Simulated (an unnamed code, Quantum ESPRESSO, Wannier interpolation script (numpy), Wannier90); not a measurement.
# MnGa: intrinsic Hall effects, part 3 of 3

Aim: the intrinsic anomalous Hall and Nernst conductivities of MnGa, and how far they are converged.

Quantum ESPRESSO and Wannier90; PBE, plane waves, spinors with spin–orbit coupling; Wannier interpolation.

So far. Step 2 (The state with spin–orbit coupling): The run ends ferromagnetic, in the typed pattern. Step 6 (A variant): Wannier90 stops at any keyword that it doesn't know. The line has to be spelt as in its list of keywords or removed.

### 10. Interpolation on dense meshes

Level of this step: Wannier interpolation of PBE plane-wave DFT on spinors with spin-orbit coupling, PseudoDojo norm-conserving fully relativistic potentials; rigid bands, intrinsic parts; majority spin along the axis (Wannier interpolation script (numpy)).

Now the model is summed over the zone. Several meshes show the convergence; the finer ones use the symmetry of the state to skip equivalent points.

A script takes Wannier90's subspace and gauge as they are, with no iterations of its own, and reads the exact spin matrices. Pairs of states closer than 0.02 eV are damped in the spin and orbital sums (the key broadening serves the optics alone). Meshes are rounded to multiples of the Wannier mesh, and the results are averaged over the point group, which imposes its zeros and equalities. Vectors are given as (σ_yz, σ_zx, σ_xy). The axis is that of the majority spin, which the programs print as a positive magnetization (up less down electrons); the magnetic moment of electrons points against their spin, so papers that count along it give the other sign.

The input, berry.in:

```
seed = w
model = wannier90
reduce_mesh = true
fermi_energy = 15.91147
temperature = 100
threads = 2
electrons = 10
moments = 0.000 0.000 2.204  -0.000 0.000 -0.088
meshes = 24 24 16  54 54 36  84 84 56
outer_window = 4.42 45.59
frozen_window = 4.42 18.91
broadening = 0.2
plane = -0.0 -0.5 -0.5  0 1 0  0 0 1
plane_points = 61
node_window = 0.2
node_mesh = 14
```

Run with:

```bash
$ python berry.py berry.in
```

What it wrote:

```text
Wannier interpolation of Berry-phase quantities

 bands 54, functions 26, k-points 144 (6 6 4), neighbours 8
 states in the outer window: 34 to 53; frozen: 13 to 16
 subspace: Omega_I = 22.9833 A^2 [...]; least singular value of the projections 1.54e-01; [...]; share on the trial orbitals 0.9722
 total spread 40.6644 A^2
   n      centre (A)                     spread (A^2)
   1    0.0000    0.0000    0.0000     2.2281
   2    0.0000    0.0000    0.0000     2.3483
   3    0.0000    0.0000    0.0000     2.4692
   4    0.0000    0.0000    0.0000     2.5831
   5    0.0000   -0.1211    0.0000     2.5834
   6    0.0000   -0.1860    0.0000     2.8440
[...]
sums are averaged over 12 operations of the point group (6 with time reversal)
 Fermi level of the model for 10 electrons at 100 K: 15.9314 eV (+20 meV from the typed one)
 model ready after 8 s

 anomalous Hall conductivity at the Fermi level (S/cm)
   mesh            T = 0: yz          zx          xy    |  T: yz          zx          xy       seconds   points summed
   24   24   16          0.0         0.0      -318.8  |         0.0         0.0      -347.1       6.7      9216
   54   54   36          0.0         0.0      -267.9  |         0.0         0.0      -286.3       9.5     13680
   84   84   56          0.0         0.0      -294.5  |         0.0         0.0      -283.7      30.6     46080
 mesh 24 24 16: spin Hall z:xy x:yz y:zx     -26.1       0.6      80.2; orbital    2126.2    1455.0    1975.7; Nernst   0.000   0.000  -0.078
 mesh 54 54 36: spin Hall z:xy x:yz y:zx     -36.5      -2.5      23.9; orbital    2211.4    1427.1    1992.2; Nernst   0.000   0.000   0.164
 mesh 84 84 56: spin Hall z:xy x:yz y:zx     -35.0     -22.8      29.6; orbital    2152.8    1437.5    1974.7; Nernst   0.000   0.000   0.669
 largest part removed by the averaging on the shifted mesh 24 24 16 (noise of model and mesh): ahc 19, shc 54, ohc 48

 at the Fermi level, T = 100 K: states below 9.998, density of states 2.056 /eV a cell
 anomalous Nernst conductivity yz zx xy (A/(m K)):     0.000     0.000     0.669
 plasma energies xx yy zz (eV):    4.472    4.472    5.487
 spin moment of the model (muB):    0.000    0.000    2.113
 orbital moment about the atoms (muB):   0.0000   0.0000   0.0269
 spin Hall conductivity ((hbar/e) S/cm); rows current, columns field
   x         0.0        0.0        0.0
             0.0        0.0      -22.8
             0.0      -29.6        0.0
   y         0.0        0.0       22.8
             0.0        0.0        0.0
            29.6        0.0        0.0
   z         0.0      -35.0        0.0
            35.0        0.0        0.0
             0.0        0.0        0.0
 orbital (atom-centred) Hall conductivity ((hbar/e) S/cm); rows current, columns field
   x         0.0        0.0        0.0
             0.0        0.0     1437.5
             0.0    -1974.7        0.0
   y         0.0        0.0    -1437.5
             0.0        0.0        0.0
          1974.7        0.0        0.0
   z         0.0     2152.8        0.0
         -2152.8        0.0        0.0
             0.0        0.0        0.0
[...]
curvature map on 61 x 61 points: largest |Omega| x y z (A^2)       13.7       68.2       92.8

 touching points of neighbouring bands within 0.2 eV: 17 found (7 s; the search isn't exhaustive)
    k (fractional)              lower band  E-EF (eV)  Chern number
  -0.2814  -0.2793   0.1380       10       0.143 line or unresolved
  -0.2814  -0.4393   0.1380       10       0.143 line or unresolved
  -0.4428  -0.2786   0.1428       10       0.145 line or unresolved
  -0.2814  -0.2793  -0.1380       10       0.143 line or unresolved
   0.2442  -0.4885  -0.2811       10      -0.004 line or unresolved
  -0.4884   0.2442  -0.2816       10      -0.006 line or unresolved
   0.2442   0.2443  -0.2811       10      -0.004 line or unresolved
  -0.2814  -0.4393  -0.1380       10       0.143 line or unresolved
   0.2442  -0.4885   0.2811       10      -0.004 line or unresolved
  -0.4428  -0.2786  -0.1428       10       0.145 line or unresolved
   0.1993   0.1993   0.4811       10       0.157       -1
  -0.4884   0.2442   0.2816       10      -0.006 line or unresolved
   0.0031   0.3613  -0.2804       10      -0.142 line or unresolved
   0.3613   0.0031  -0.2804       10      -0.142 line or unresolved
   0.2442   0.2443   0.2811       10      -0.004 line or unresolved
  -0.3644   0.3613  -0.2804       10      -0.142 line or unresolved
   0.3613  -0.3644  -0.2804       10      -0.142 line or unresolved

 done after 65 s
```

Run time: 66 s. Hardware: 2 threads of Arm Neoverse V1, shared host; peak memory 0.38 GiB; 2 min of CPU time.

The model follows the run's bands within 1.5 eV of the Fermi energy to 12 meV r.m.s. and 103 meV at worst, inside the 50 and 400 meV that were set as limits.

On the meshes from coarse to fine the Hall conductivity along the spin axis at 100 K reads -347, -286 and -284 S/cm. The last step changes it by under 1 %.

On the meshes from coarse to fine the spin Hall component z:xy at 100 K reads -26, -36 and -35 (hbar/e) S/cm. The last step changes it by about 4 %.

T = 100 K, mesh [84, 84, 56]. Table of anomalous Hall conductivity, xy by shift of the Fermi energy, zero at the neutral filling:

| shift of the Fermi energy (eV) | anomalous Hall conductivity, xy (S/cm) |
| --- | --- |
| -1.4 | 504 |
| -1.2 | 6.20 |
| -1.0 | -79.7 |
| -0.8 | -474 |
| -0.6 | -102 |
| -0.4 | -106 |
| -0.2 | -202 |
| 0.0 | -284 |
| 0.2 | -295 |
| 0.4 | -962 |
| 0.6 | -622 |
| 0.8 | -203 |
| 1.0 | -166 |
| 1.2 | -269 |
| 1.4 | -272 |

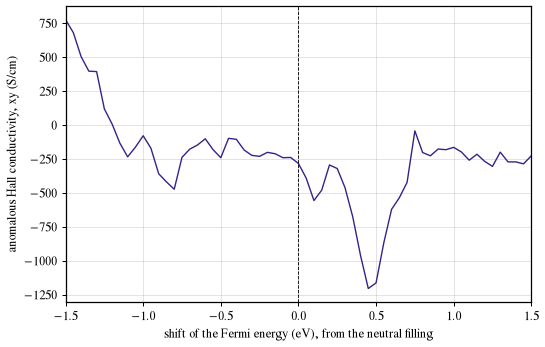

Anomalous Hall conductivity, xy, plotted against shift of the Fermi energy.

T = 100 K, mesh [84, 84, 56]. Table of spin Hall conductivity, z:xy by shift of the Fermi energy, zero at the neutral filling:

| shift of the Fermi energy (eV) | spin Hall conductivity, z:xy ((hbar/e) S/cm) |
| --- | --- |
| -1.4 | -311 |
| -1.2 | -142 |
| -1.0 | -76 |
| -0.8 | 141 |
| -0.6 | -43.9 |
| -0.4 | -78.9 |
| -0.2 | -36.5 |
| 0.0 | -35.0 |
| 0.2 | -50 |
| 0.4 | -190 |
| 0.6 | -30.6 |
| 0.8 | -7.3 |
| 1.0 | -5 |
| 1.2 | 27.8 |
| 1.4 | -9.60 |

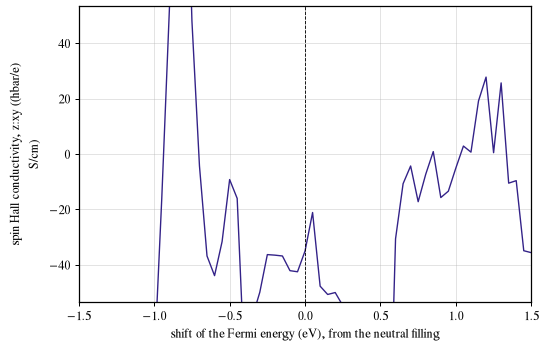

Spin Hall conductivity, z:xy against shift of the Fermi energy. Below 1 eV the curve runs off the scale.

The orbital current is built from atom-centred L of all projected shells; its size, and at times its sign, hang on that choice and on the model.

T = 100 K, mesh [84, 84, 56]. The orbital Hall conductivity, z:xy by shift of the Fermi energy, zero at the neutral filling:

| shift of the Fermi energy (eV) | orbital Hall conductivity, z:xy ((hbar/e) S/cm) |
| --- | --- |
| -1.4 | 3182 |
| -1.2 | 3703 |
| -1.0 | 3617 |
| -0.8 | 3222 |
| -0.6 | 2713 |
| -0.4 | 2549 |
| -0.2 | 2457 |
| 0.0 | 2153 |
| 0.2 | 1576 |
| 0.4 | 1218 |
| 0.6 | 1108 |
| 0.8 | 1122 |
| 1.0 | 1052 |
| 1.2 | 1077 |
| 1.4 | 934 |

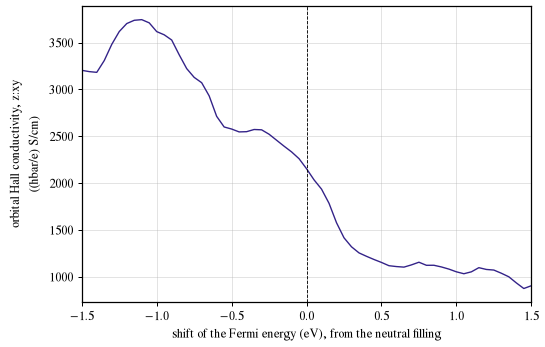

Orbital Hall conductivity, z:xy against shift of the Fermi energy.

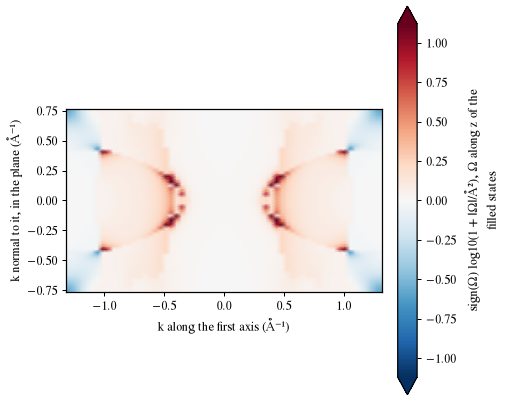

Sign(Ω) log10(1 + |Ω|/Å²), Ω along z of the filled states over k along [0.0, 1.0, 0.0] and k along [0.0, 0.0, 1.0].

Touching points found near the Fermi energy:

| k1 | k2 | k3 | lower band of the model | E - EF (eV) | Chern number (0: line or unresolved) |
| --- | --- | --- | --- | --- | --- |
| -0.2814 | -0.2793 | 0.138 | 10 | 0.143 | 0 |
| -0.2814 | -0.4393 | 0.138 | 10 | 0.143 | 0 |
| -0.4428 | -0.2786 | 0.1428 | 10 | 0.145 | 0 |
| -0.2814 | -0.2793 | -0.138 | 10 | 0.143 | 0 |
| 0.2442 | -0.4885 | -0.2811 | 10 | -0.004 | 0 |
| -0.4884 | 0.2442 | -0.2816 | 10 | -0.006 | 0 |
| 0.2442 | 0.2443 | -0.2811 | 10 | -0.004 | 0 |
| -0.2814 | -0.4393 | -0.138 | 10 | 0.143 | 0 |
| 0.2442 | -0.4885 | 0.2811 | 10 | -0.004 | 0 |
| -0.4428 | -0.2786 | -0.1428 | 10 | 0.145 | 0 |
| 0.1993 | 0.1993 | 0.4811 | 10 | 0.157 | -1 |
| -0.4884 | 0.2442 | 0.2816 | 10 | -0.006 | 0 |
| 0.0031 | 0.3613 | -0.2804 | 10 | -0.142 | 0 |
| 0.3613 | 0.0031 | -0.2804 | 10 | -0.142 | 0 |
| 0.2442 | 0.2443 | 0.2811 | 10 | -0.004 | 0 |
| -0.3644 | 0.3613 | -0.2804 | 10 | -0.142 | 0 |
| 0.3613 | -0.3644 | -0.2804 | 10 | -0.142 | 0 |

Lorentzian half width 0.2 eV; sound only where both levels lie in the frozen window. Interband conductivity against photon energy:

| photon energy (eV) | Re xx = Re yy (S/cm) | Re zz (S/cm) | Re xy (S/cm) | Im xy (S/cm) |
| --- | --- | --- | --- | --- |
| 0.000 | 1732 | 2501 | -133 | 0 |
| 0.500 | 2072 | 3947 | -98 | -33 |
| 1.000 | 3183 | 4140 | -107 | -65 |
| 1.500 | 3852 | 3782 | -51 | -86 |
| 2.000 | 4151 | 4221 | -23 | -73 |
| 2.500 | 4791 | 4827 | -26 | -63 |
| 3.000 | 6057 | 6904 | -30 | -83 |
| 3.500 | 6688 | 6792 | 20 | -103 |
| 4.000 | 7891 | 6683 | 72 | -70 |
| 4.500 | 10149 | 5833 | 89 | -24 |
| 5.000 | 12699 | 5925 | 32 | 23 |
| 5.500 | 10508 | 5516 | 1 | 10 |
| 6.000 | 7309 | 6107 | 3 | -8 |

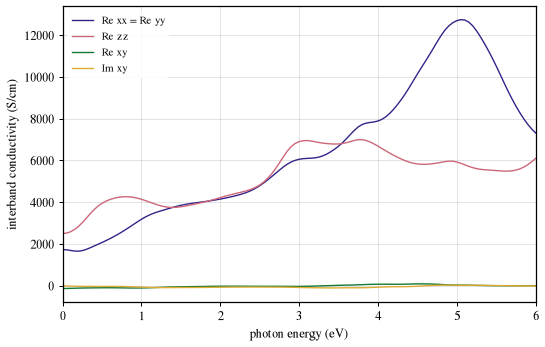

Interband conductivity, plotted against photon energy.

### 11. Spin Hall conductivity by postw90

postw90 gives one component by its own formula, as a check of size and sign.

The input, w.win:

```
(the same file with)
berry = true
berry_task = shc
shc_method = qiao
berry_kmesh = 18 18 12
shc_alpha = 1
shc_beta = 2
shc_gamma = 3
kubo_adpt_smr = false
kubo_smr_fixed_en_width = 0.1
fermi_energy_min = 14.9115
fermi_energy_max = 16.9115
fermi_energy_step = 0.1
```

Run with:

```bash
$ OMP_NUM_THREADS=1 mpirun -n 2 postw90.x w > shc.out
```

What it wrote:

```text
[excerpt: banners, tables of k-points and intermediate centres left out]
                                    SYSTEM
                                    ------
                              Lattice Vectors (Ang)
                    a_1     2.747404   0.000000   0.000000
                    a_2    -1.373702   2.379322   0.000000
                    a_3     0.000000   0.000000   4.118838
                   Unit Cell Volume:      26.92468  (Ang^3)
                        Reciprocal-Space Vectors (Ang^-1)
                    b_1     2.286953   1.320373  -0.000000
                    b_2     0.000000   2.640746   0.000000
                    b_3     0.000000  -0.000000   1.525475
 *----------------------------------------------------------------------------*
 |   Site       Fractional Coordinate          Cartesian Coordinate (Ang)     |
 +----------------------------------------------------------------------------+
 | mn   1   0.00000   0.00000   0.00000   |    0.00000   0.00000   0.00000    |
 | ga   1   0.33333   0.66667   0.50000   |   -0.00000   1.58621   2.05942    |
 *----------------------------------------------------------------------------*
 *-------------------------------- POSTW90 -----------------------------------*
 |  Number of Wannier Functions               :                26             |
 |  Number of electrons per state             :                 1             |
 |  Scissor shift applied to conduction bands :             0.000             |
 |  Number of valence bands                   :       not defined             |
 |  Fermi energy     :      21 steps from   14.912 to   16.912 eV             |
 |  Output verbosity (1=low, 5=high)          :                 1             |
 |  Timing Level (1=low, 5=high)              :                 1             |
[... cut ...]
 +----------------------------------------------------------------------------+
 | Completeness relation is fully satisfied [Eq. (B1), PRB 56, 12847 (1997)]  |
 +----------------------------------------------------------------------------+
 |                  b_k Vectors (Ang^-1) and Weights (Ang^2)                  |
 |                  ----------------------------------------                  |
 |            No.         b_k(x)      b_k(y)      b_k(z)        w_b           |
 |            ---        --------------------------------     --------        |
 +----------------------------------------------------------------------------+
 |                           b_k Directions (Ang^-1)                          |
 |                           -----------------------                          |
 |            No.           x           y           z                         |
 |            ---        --------------------------------                     |
 +----------------------------------------------------------------------------+
 Reading restart information from file w.chk :
 written on   at 20:11:47 ... done
 Reading overlaps from w.mmn in get_AA_R
 Reading spin matrices from w.spn in get_SS_R : Created
 Reading spin matrices from w.spn in get_SHC_R : Created
 Reading overlaps from w.mmn in get_SHC_R
 Properties calculated in module  b e r r y
   * Spin Hall Conductivity
     Qiao's SHC (Phys.Rev.B 98.214402)
     Fermi energy scan
 Calculation started
   k-points       wall      diff
 Interpolation grid: 18 18 12
 Using fixed smearing
       fixed smearing width    0.100 eV
 Output data files related to Spin Hall conductivity:
   * w-shc-fermiscan.dat
 All done: postw90 exiting
```

T = 0 K, mesh [18, 18, 12]. Spin Hall conductivity, z:xy against shift of the Fermi energy, zero at the Fermi energy typed for the model:

| shift of the Fermi energy (eV) | spin Hall conductivity, z:xy ((hbar/e) S/cm) |
| --- | --- |
| -1.000 | -65.3 |
| -0.900 | -18.6 |
| -0.800 | 66.2 |
| -0.700 | 46.3 |
| -0.600 | -79.2 |
| -0.500 | -8.8 |
| -0.400 | -13.6 |
| -0.300 | -91.4 |
| -0.200 | -30.8 |
| -0.100 | -50.5 |
| 0.000 | -38.2 |
| 0.100 | -36.2 |
| 0.200 | -27.3 |
| 0.300 | 15.6 |
| 0.400 | 349 |
| 0.500 | -321 |
| 0.600 | -133 |
| 0.700 | 170 |
| 0.800 | -43.5 |
| 0.900 | 154 |
| 1.000 | -159 |

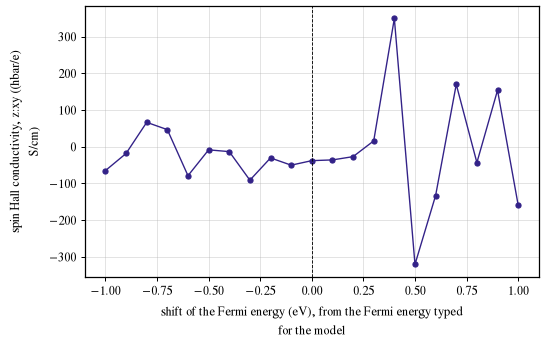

Spin Hall conductivity, z:xy, plotted against shift of the Fermi energy.

The scan is centred on the Fermi energy typed for the model. At zero temperature and on this coarse mesh it is a rough check: at zero shift it gives -38.2, and the dense sum at 100 K gave -35 for this component. The two also damp close pairs of states differently (0.1 and 0.02 eV), which matters where spin–orbit splittings are that small.

### 12. A check by hand

The volume an atom is 13.46 Å³, and its cube root, d = 2.38 Å, serves as a length scale. One conductance quantum over that length gives (e²/h)/d = 3.874×10⁻⁵ S / 2.38×10⁻⁸ cm = 1628 S/cm. The computed -284 S/cm is -0.17 of that. For a sample with a resistivity of 50 μΩ cm (σ = 2×10⁴ S/cm, a value assumed for the example) the Hall angle would be -284/20000 = -1.4 %.

### 13. Results

```yaml
state: ferromagnetic
anomalous_hall_conductivity_at_100_k_yz_zx_xy: 0, 0, -284 S/cm
anomalous_nernst_conductivity_at_100_k: 0, 0, 0.67 A/(m K), in doubt
spin_hall_conductivity_z_xy_spin_current_field_at_100_k: -35 (hbar/e) S/cm
wannier_functions: 26, miss along the path 12 meV r.m.s. near the Fermi energy
```

**Reading.** At 100 K the intrinsic Hall conductivity along the spin axis is -284 S/cm. The spin Hall conductivity z:xy is -35 (hbar/e) S/cm (in doubt, see below). In doubt: the Nernst value (not converged in the mesh) and the spin Hall value (on the coarsest mesh the averaging over the point group removed a part that isn't small against it). A shift of the Fermi energy by ±0.1 eV moves the largest component between -557 and -240 S/cm, so doping, disorder or another functional can change it much. The curvature on the map reaches about 93 Å². The search found 1 touching points with a Chern number within 0.2 eV of the Fermi energy; their charges sum to -1, so the list is not whole. In the results only the spin Hall component with the spin along the moments is given; where spin–orbit splittings are small, it also hangs on the damping of close pairs (0.02 eV here). Only the intrinsic part is computed; wherever there are carriers, scattering adds side-jump and skew parts of either sign. The typed magnetic state was kept; it was not shown to be the lowest, and a real sample may order otherwise. The cell comes from a database of computed structures and need not be a phase that has been made.

[Logs and program files are shortened in this print: banners, set-up blocks, solver, clock and traceback lines can be left out without a mark of their own.]

[Logs are printed without paths, hosts, clocks, repeated set-up lines and the standing remarks that a program may print on its own settings, such as how far it seeks lower states.]

[Hosts, paths, dates, database ids (printed as entryN), source tags and the programs' standing remarks are cut or masked in the printed files.]

[Where a cell is said to come from a database of computed structures, the database is the Materials Project.]

[Lattice constants of own cells that a recipe calls measured were typed without a cited source.]

[This study's Quantum ESPRESSO runs used version 7.5.]
